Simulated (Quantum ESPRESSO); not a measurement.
# Carriers in ScHO2, part 4 of 6

How do electrons and holes move in ScHO2? Find the band edges, their curvature and the transport coefficients against doping.

Quantum ESPRESSO 7.5; DFT PBEsol, scalar-relativistic, plane waves, PseudoDojo norm-conserving pseudopotentials.

So far, gap on the ground-state mesh (eV): step 2 (a first look on a coarse mesh) 4.01; step 3 (relaxing the structure) 4.10. The relaxed cell has a = 3.194, c = 13.425 Å (conventional setting).

### 5. Band mesh and path

A mesh of 12×12×12 points at fixed density shows where the extrema lie and feeds the interpolation.

nscf.in reads:

```
 &control
  verbosity = 'high'
    calculation='nscf',
    prefix='x',
    outdir='./tmp',
    pseudo_dir='./pseudo',
 /
 &system
  nbnd = 22
    ibrav=0,
    nat=4,
    ntyp=3,
    ecutwfc=84.0,
    occupations='fixed',
 /
 &electrons
  diago_full_acc = .true.
  diago_thr_init = 1.0d-9
    conv_thr=1.0d-12,
    mixing_beta=0.7,
    electron_maxstep=100,
 /
ATOMIC_SPECIES
 Sc     44.9559  Sc.upf
 H       1.0080  H.upf
 O      15.9990  O.upf
CELL_PARAMETERS angstrom
     1.596890184    0.921964978    4.475086184
    -1.596890184    0.921964978    4.475086184
     0.000000000   -1.843929955    4.475086184
ATOMIC_POSITIONS crystal
 Sc     0.000000000   0.000000000   0.000000000
 H      0.500000000   0.500000000   0.500000000
 O      0.590020012   0.590020012   0.590020012
 O      0.409979988   0.409979988   0.409979988
K_POINTS automatic
 12 12 12 0 0 0
```

On the command line:

```
OMP_NUM_THREADS=1 mpirun -n 4 pw.x -nk 4 -in nscf.in > nscf.out
```

Log:

```text
[banner, memory and clock lines left out]
Program PWSCF v.7.5

     Atomic positions and unit cell read from directory:
     ./tmp/x.save/

     Message from routine setup:
     using ibrav=0 with symmetry is DISCOURAGED, use correct ibrav instead

     G-vector sticks info

     bravais-lattice index     =            0
     lattice parameter (alat)  =       9.1464  a.u.
     unit-cell volume          =     266.7711 (a.u.)^3
     number of atoms/cell      =            4
     number of atomic types    =            3
     number of electrons       =        24.00
     number of Kohn-Sham states=           22
     kinetic-energy cutoff     =      84.0000  Ry
     charge density cutoff     =     336.0000  Ry
     Exchange-correlation= PBESOL
                           (   1   4  10   8   0   0   0)

     celldm(1)=   9.146445  celldm(2)=   0.000000  celldm(3)=   0.000000
     celldm(4)=   0.000000  celldm(5)=   0.000000  celldm(6)=   0.000000

     crystal axes: (cart. coord. in units of alat)
               a(1) = (   0.329930   0.190485   0.924587 )
               a(2) = (  -0.329930   0.190485   0.924587 )
               a(3) = (   0.000000  -0.380970   0.924587 )

     reciprocal axes: (cart. coord. in units 2 pi/alat)
               b(1) = (  1.515474  0.874959  0.360521 )
               b(2) = ( -1.515474  0.874959  0.360521 )
               b(3) = (  0.000000 -1.749918  0.360521 )

     PseudoPot. # 1 for Sc read from file:
     ./pseudo/Sc.upf
     Pseudo is Norm-conserving + core correction, Zval = 11.0
     Using radial grid of 1642 points,  6 beta functions with:
                l(1) =   0
                l(2) =   0
                l(3) =   1
                l(4) =   1
                l(5) =   2
                l(6) =   2

     PseudoPot. # 2 for H  read from file:
     ./pseudo/H.upf
     Pseudo is Norm-conserving, Zval =  1.0
     Using radial grid of 1180 points,  3 beta functions with:
                l(1) =   0
                l(2) =   0
                l(3) =   1

     PseudoPot. # 3 for O  read from file:
     ./pseudo/O.upf
     Pseudo is Norm-conserving + core correction, Zval =  6.0
     Using radial grid of  936 points,  5 beta functions with:
                l(1) =   0
                l(2) =   0
                l(3) =   1
                l(4) =   1
                l(5) =   2

     atomic species   valence    mass     pseudopotential
     Sc               11.00    44.95590     Sc( 1.00)
     H                 1.00     1.00800     H ( 1.00)
     O                 6.00    15.99900     O ( 1.00)

     12 Sym. Ops., with inversion, found

   Cartesian axes

     site n.     atom                  positions (alat units)
         1        Sc     tau(   1) = (   0.0000000   0.0000000   0.0000000  )
         2        H      tau(   2) = (   0.0000000   0.0000000   1.3868810  )
         3        O      tau(   3) = (  -0.0000000   0.0000000   1.6365751  )
         4        O      tau(   4) = (   0.0000000   0.0000000   1.1371869  )

   Crystallographic axes

     site n.     atom                  positions (cryst. coord.)
         1        Sc     tau(   1) = (  0.0000000  0.0000000  0.0000000  )
         2        H      tau(   2) = (  0.5000000  0.5000000  0.5000000  )
         3        O      tau(   3) = (  0.5900200  0.5900200  0.5900200  )
         4        O      tau(   4) = (  0.4099800  0.4099800  0.4099800  )

     number of k points=   189
                       cart. coord. in units 2pi/alat
        k(    1) = (   0.0000000   0.0000000   0.0000000), wk =   0.0011574
        k(    2) = (   0.0000000  -0.1458265   0.0300434), wk =   0.0069444
        k(    3) = (   0.0000000  -0.2916531   0.0600869), wk =   0.0069444
        k(    4) = (   0.0000000  -0.4374796   0.0901303), wk =   0.0069444
        k(    5) = (   0.0000000  -0.5833061   0.1201737), wk =   0.0069444
        k(    6) = (   0.0000000  -0.7291326   0.1502172), wk =   0.0069444
        [...]

                       cryst. coord.
        k(    1) = (   0.0000000   0.0000000   0.0000000), wk =   0.0011574
        k(    2) = (   0.0000000   0.0000000   0.0833333), wk =   0.0069444
        k(    3) = (   0.0000000   0.0000000   0.1666667), wk =   0.0069444
        k(    4) = (  -0.0000000  -0.0000000   0.2500000), wk =   0.0069444
        k(    5) = (   0.0000000   0.0000000   0.3333333), wk =   0.0069444
        k(    6) = (   0.0000000   0.0000000   0.4166667), wk =   0.0069444
        [...]

     Dense  grid:    27781 G-vectors     FFT dimensions: (  54,  54,  54)

     Dynamical RAM for                 wfc:       1.16 MB

     Dynamical RAM for     wfc (w. buffer):       1.16 MB

     Dynamical RAM for           str. fact:       1.27 MB

     Dynamical RAM for           local pot:       0.00 MB

     Dynamical RAM for          nlocal pot:       2.59 MB

     Dynamical RAM for                qrad:       4.41 MB

     Dynamical RAM for          rho,v,vnew:       4.88 MB

     Dynamical RAM for           G-vectors:       1.80 MB

     Dynamical RAM for          h,s,v(r/c):       0.09 MB

     Dynamical RAM for          <psi|beta>:       0.02 MB

     Dynamical RAM for                 psi:       2.33 MB

     Dynamical RAM for                hpsi:       2.33 MB

     Dynamical RAM for      wfcinit/wfcrot:       2.34 MB

     The potential is recalculated from file :
     ./tmp/x.save/charge-density

     Starting wfcs are   19 randomized atomic wfcs +    3 random wfcs

     Band Structure Calculation
     Davidson diagonalization with overlap

     Computing kpt #:     1  of    48 on this pool

     Computing kpt #:     2  of    48 on this pool

     Computing kpt #:     3  of    48 on this pool

     Computing kpt #:     4  of    48 on this pool

     Computing kpt #:     5  of    48 on this pool

     Computing kpt #:     6  of    48 on this pool

     Computing kpt #:     7  of    48 on this pool

     Computing kpt #:     8  of    48 on this pool

     Computing kpt #:     9  of    48 on this pool

     Computing kpt #:    10  of    48 on this pool

     Computing kpt #:    11  of    48 on this pool

     Computing kpt #:    12  of    48 on this pool

     Computing kpt #:    13  of    48 on this pool

     Computing kpt #:    14  of    48 on this pool

     Computing kpt #:    15  of    48 on this pool

     Computing kpt #:    16  of    48 on this pool

[...]
Computing kpt #:    41  of    48 on this pool

     Computing kpt #:    42  of    48 on this pool

     Computing kpt #:    43  of    48 on this pool

     Computing kpt #:    44  of    48 on this pool

     Computing kpt #:    45  of    48 on this pool

     Computing kpt #:    46  of    48 on this pool

     Computing kpt #:    47  of    48 on this pool

     Computing kpt #:    48  of    48 on this pool

     ethr =  1.00E-09,  avg # of iterations = 28.8

     End of band structure calculation

          k = 0.0000 0.0000 0.0000 (  3475 PWs)   bands (ev):

   -40.7510 -19.6507 -19.2678 -19.2678 -11.4132  -9.0304  -0.3947   3.8306
     3.8306   5.6150   5.6150   6.0209  10.9587  11.1387  11.1387  12.4843
    14.3657  14.3657  17.1640  21.4297  23.1421  25.7977

          k = 0.0000-0.1458 0.0300 (  3461 PWs)   bands (ev):

   -40.7464 -19.6393 -19.3169 -19.2756 -11.3433  -9.0739  -0.3116   3.7969
     3.8725   5.3430   5.5521   6.0605  11.0041  11.1589  11.2453  12.7062
    14.2554  14.3457  17.5291  21.4308  22.9262  24.3746

          k = 0.0000-0.2917 0.0601 (  3460 PWs)   bands (ev):

   -40.7337 -19.6092 -19.4464 -19.2968 -11.1538  -9.1928  -0.0781   3.7272
     3.9743   4.7040   5.4097   6.1148  10.9314  11.3268  11.5174  13.3152
    14.0992  14.2974  18.3882  21.4154  22.2395  22.8853

          k = 0.0000-0.4375 0.0901 (  3479 PWs)   bands (ev):

   -40.7164 -19.6316 -19.5516 -19.3257 -10.8961  -9.3565   0.2597   3.5390
     4.0678   4.1518   5.2941   6.0438  10.8208  11.5225  11.8471  13.8138
    14.2501  14.3662  19.2709  20.6175  21.8169  22.3928

     [... levels at further points cut ...]
          k = 0.0000 0.0000-0.5408 (  3498 PWs)   bands (ev):

   -40.7507 -19.6745 -19.2678 -19.2678 -10.4958 -10.2305   1.5149   3.4860
     3.5514   3.5514   6.0784   6.0784  11.1711  11.1711  12.0422  13.4233
    14.1094  14.1094  15.9684  18.7601  24.0498  24.0498

     highest occupied, lowest unoccupied level (ev):     6.1840   10.2679

     XML data file, pseudopotentials, collected wavefunctions
```

The job ended after 69 s (4 MPI ranks of Arm Neoverse V1, shared host; peak memory 0.08 GiB; 4.6 min of CPU time).

Numbers from this step:

```
gap on the band mesh : 4.084 eV
```

### 6. Bands along a path

The levels are followed along a path through the zone.

A path through the symmetry points, for the eye.

bands.in, as its differences from nscf.in of step 5:

```diff
@@ -2,3 +2,3 @@
   verbosity = 'high'
-    calculation='nscf',
+    calculation='bands',
     prefix='x',
@@ -35,3 +35,12 @@
  O      0.409979988   0.409979988   0.409979988
-K_POINTS automatic
- 12 12 12 0 0 0
+K_POINTS crystal
+ 59
+   0.000000000  0.000000000  0.000000000 1
+   0.062500000  0.062500000  0.062500000 1
+   0.125000000  0.125000000  0.125000000 1
+   0.187500000  0.187500000  0.187500000 1
+   0.250000000  0.250000000  0.250000000 1
+   0.312500000  0.312500000  0.312500000 1
+   0.375000000  0.375000000  0.375000000 1
+   0.437500000  0.437500000  0.437500000 1
+      [... 51 more points cut here ...]
```

On the command line:

```
OMP_NUM_THREADS=1 mpirun -n 4 pw.x -nk 4 -in bands.in > bands.out
```

Log:

```text
[banner, memory and clock lines left out]
Program PWSCF v.7.5

     Atomic positions and unit cell read from directory:
     ./tmp/x.save/

     Message from routine setup:
     using ibrav=0 with symmetry is DISCOURAGED, use correct ibrav instead

     G-vector sticks info

     bravais-lattice index     =            0
     lattice parameter (alat)  =       9.1464  a.u.
     unit-cell volume          =     266.7711 (a.u.)^3
     number of atoms/cell      =            4
     number of atomic types    =            3
     number of electrons       =        24.00
     number of Kohn-Sham states=           22
     kinetic-energy cutoff     =      84.0000  Ry
     charge density cutoff     =     336.0000  Ry
     Exchange-correlation= PBESOL
                           (   1   4  10   8   0   0   0)

     celldm(1)=   9.146445  celldm(2)=   0.000000  celldm(3)=   0.000000
     celldm(4)=   0.000000  celldm(5)=   0.000000  celldm(6)=   0.000000

     crystal axes: (cart. coord. in units of alat)
               a(1) = (   0.329930   0.190485   0.924587 )
               a(2) = (  -0.329930   0.190485   0.924587 )
               a(3) = (   0.000000  -0.380970   0.924587 )

     reciprocal axes: (cart. coord. in units 2 pi/alat)
               b(1) = (  1.515474  0.874959  0.360521 )
               b(2) = ( -1.515474  0.874959  0.360521 )
               b(3) = (  0.000000 -1.749918  0.360521 )

     PseudoPot. # 1 for Sc read from file:
     ./pseudo/Sc.upf
     Pseudo is Norm-conserving + core correction, Zval = 11.0
     Using radial grid of 1642 points,  6 beta functions with:
                l(1) =   0
                l(2) =   0
                l(3) =   1
                l(4) =   1
                l(5) =   2
                l(6) =   2

     PseudoPot. # 2 for H  read from file:
     ./pseudo/H.upf
     Pseudo is Norm-conserving, Zval =  1.0
     Using radial grid of 1180 points,  3 beta functions with:
                l(1) =   0
                l(2) =   0
                l(3) =   1

     PseudoPot. # 3 for O  read from file:
     ./pseudo/O.upf
     Pseudo is Norm-conserving + core correction, Zval =  6.0
     Using radial grid of  936 points,  5 beta functions with:
                l(1) =   0
                l(2) =   0
                l(3) =   1
                l(4) =   1
                l(5) =   2

     atomic species   valence    mass     pseudopotential
     Sc               11.00    44.95590     Sc( 1.00)
     H                 1.00     1.00800     H ( 1.00)
     O                 6.00    15.99900     O ( 1.00)

     12 Sym. Ops., with inversion, found

   Cartesian axes

     site n.     atom                  positions (alat units)
         1        Sc     tau(   1) = (   0.0000000   0.0000000   0.0000000  )
         2        H      tau(   2) = (   0.0000000   0.0000000   1.3868810  )
         3        O      tau(   3) = (  -0.0000000   0.0000000   1.6365751  )
         4        O      tau(   4) = (   0.0000000   0.0000000   1.1371869  )

   Crystallographic axes

     site n.     atom                  positions (cryst. coord.)
         1        Sc     tau(   1) = (  0.0000000  0.0000000  0.0000000  )
         2        H      tau(   2) = (  0.5000000  0.5000000  0.5000000  )
         3        O      tau(   3) = (  0.5900200  0.5900200  0.5900200  )
         4        O      tau(   4) = (  0.4099800  0.4099800  0.4099800  )

     number of k points=    59
                       cart. coord. in units 2pi/alat
        k(    1) = (   0.0000000   0.0000000   0.0000000), wk =   0.0338983
        k(    2) = (   0.0000000   0.0000000   0.0675977), wk =   0.0338983
        k(    3) = (   0.0000000   0.0000000   0.1351954), wk =   0.0338983
        k(    4) = (   0.0000000  -0.0000000   0.2027932), wk =   0.0338983
        k(    5) = (   0.0000000   0.0000000   0.2703909), wk =   0.0338983
        k(    6) = (  -0.0000000   0.0000000   0.3379886), wk =   0.0338983
        [...]

                       cryst. coord.
        k(    1) = (   0.0000000   0.0000000   0.0000000), wk =   0.0338983
        k(    2) = (   0.0625000   0.0625000   0.0625000), wk =   0.0338983
        k(    3) = (   0.1250000   0.1250000   0.1250000), wk =   0.0338983
        k(    4) = (   0.1875000   0.1875000   0.1875000), wk =   0.0338983
        k(    5) = (   0.2500000   0.2500000   0.2500000), wk =   0.0338983
        k(    6) = (   0.3125000   0.3125000   0.3125000), wk =   0.0338983
        [...]

     Dense  grid:    27781 G-vectors     FFT dimensions: (  54,  54,  54)

     Dynamical RAM for                 wfc:       1.16 MB

     Dynamical RAM for     wfc (w. buffer):       1.16 MB

     Dynamical RAM for           str. fact:       1.27 MB

     Dynamical RAM for           local pot:       0.00 MB

     Dynamical RAM for          nlocal pot:       2.59 MB

     Dynamical RAM for                qrad:       4.41 MB

     Dynamical RAM for          rho,v,vnew:       4.88 MB

     Dynamical RAM for           G-vectors:       1.80 MB

     Dynamical RAM for          h,s,v(r/c):       0.09 MB

     Dynamical RAM for          <psi|beta>:       0.02 MB

     Dynamical RAM for                 psi:       2.33 MB

     Dynamical RAM for                hpsi:       2.33 MB

     Dynamical RAM for      wfcinit/wfcrot:       2.34 MB

     The potential is recalculated from file :
     ./tmp/x.save/charge-density

     Starting wfcs are   19 randomized atomic wfcs +    3 random wfcs

     Band Structure Calculation
     Davidson diagonalization with overlap

     Computing kpt #:     1  of    15 on this pool

     Computing kpt #:     2  of    15 on this pool

     Computing kpt #:     3  of    15 on this pool

     Computing kpt #:     4  of    15 on this pool

     Computing kpt #:     5  of    15 on this pool

     Computing kpt #:     6  of    15 on this pool

     Computing kpt #:     7  of    15 on this pool

     Computing kpt #:     8  of    15 on this pool

     Computing kpt #:     9  of    15 on this pool

     Computing kpt #:    10  of    15 on this pool

     Computing kpt #:    11  of    15 on this pool

     Computing kpt #:    12  of    15 on this pool

     Computing kpt #:    13  of    15 on this pool

     Computing kpt #:    14  of    15 on this pool

     Computing kpt #:    15  of    15 on this pool

     ethr =  1.00E-09,  avg # of iterations = 27.6

     End of band structure calculation

          k = 0.0000 0.0000 0.0000 (  3475 PWs)   bands (ev):

   -40.7510 -19.6507 -19.2678 -19.2678 -11.4132  -9.0304  -0.3947   3.8306
     3.8306   5.6150   5.6150   6.0209  10.9587  11.1387  11.1387  12.4843
    14.3657  14.3657  17.1640  21.4297  23.1421  25.7977

          k = 0.0000 0.0000 0.0676 (  3478 PWs)   bands (ev):

   -40.7510 -19.6516 -19.2678 -19.2678 -11.3948  -9.0605  -0.3445   3.8177
     3.8177   5.6346   5.6346   5.9387  10.9864  11.1401  11.1401  12.5500
    14.3560  14.3560  17.0726  21.3303  23.2629  25.8952

          k = 0.0000 0.0000 0.1352 (  3463 PWs)   bands (ev):

   -40.7510 -19.6542 -19.2678 -19.2678 -11.3401  -9.1482  -0.1972   3.7822
     3.7822   5.6894   5.6894   5.7055  11.0677  11.1440  11.1440  12.7313
    14.3283  14.3283  16.8287  21.0530  23.6005  25.6115

          k = 0.0000-0.0000 0.2028 (  3469 PWs)   bands (ev):

   -40.7509 -19.6581 -19.2678 -19.2678 -11.2506  -9.2858   0.0372   3.7324
     3.7324   5.3544   5.7684   5.7684  11.1497  11.1497  11.1985  12.9857
    14.2868  14.2868  16.5039  20.6479  24.0959  25.1554

     [... levels at further points cut ...]
          k = 0.0000 0.0000 0.0000 (  3475 PWs)   bands (ev):

   -40.7510 -19.6507 -19.2678 -19.2678 -11.4132  -9.0304  -0.3947   3.8306
     3.8306   5.6150   5.6150   6.0209  10.9587  11.1387  11.1387  12.4843
    14.3657  14.3657  17.1640  21.4297  23.1421  25.7977

     XML data file, pseudopotentials, collected wavefunctions
```

Wall time 23 s (4 MPI ranks); peak memory 0.08 GiB; 90 s of CPU time.

Electronic bands along the path, in eV, zero at the Fermi or highest occupied level of the dense run; v1 is the highest filled band, c1 the lowest empty one:

```tsv
point	v4	v3	v2	v1	c1	c2	c3	c4
Γ	-2.35	-0.57	-0.57	-0.16	4.78	4.96	4.96	6.30
T	-2.63	-2.63	-0.11	-0.11	4.99	4.99	5.86	7.24
H2	-2.53	-2.29	-1.08	-0.99	5.03	5.32	5.91	7.76
jump to H0	-2.53	-2.29	-1.08	-0.99	5.03	5.32	5.91	7.76
L	-2.15	-1.31	-1.29	-0.81	4.46	5.74	6.17	7.98
Γ	-2.35	-0.57	-0.57	-0.16	4.78	4.96	4.96	6.30
S0	-2.64	-2.13	-1.10	-0.97	4.99	5.42	5.86	7.73
jump to S2	-2.64	-2.13	-1.10	-0.97	4.99	5.42	5.86	7.73
F	-2.53	-1.73	-1.30	-0.73	4.08	5.86	6.19	7.53
Γ	-2.35	-0.57	-0.57	-0.16	4.78	4.96	4.96	6.30
```

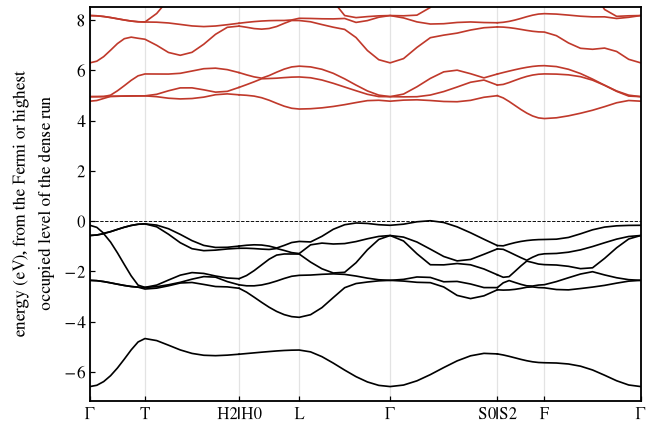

Electronic bands along the path; lines of filled and empty bands in two colours.

The path shows an indirect gap of 4.06 eV (valence top between Γ and S0, conduction bottom at F). The least direct gap is 4.76 eV.

(Part 4 of 6 ends here.)

[Launcher and loader lines and one remark on files are left out of these logs.]

[Logs are printed without paths, hosts, clocks, repeated set-up lines and the standing remarks that a program may print on its own settings, such as how far it seeks lower states.]

[Hosts, paths, dates, database ids (printed as entryN), source tags and the programs' standing remarks are cut or masked in the printed files.]
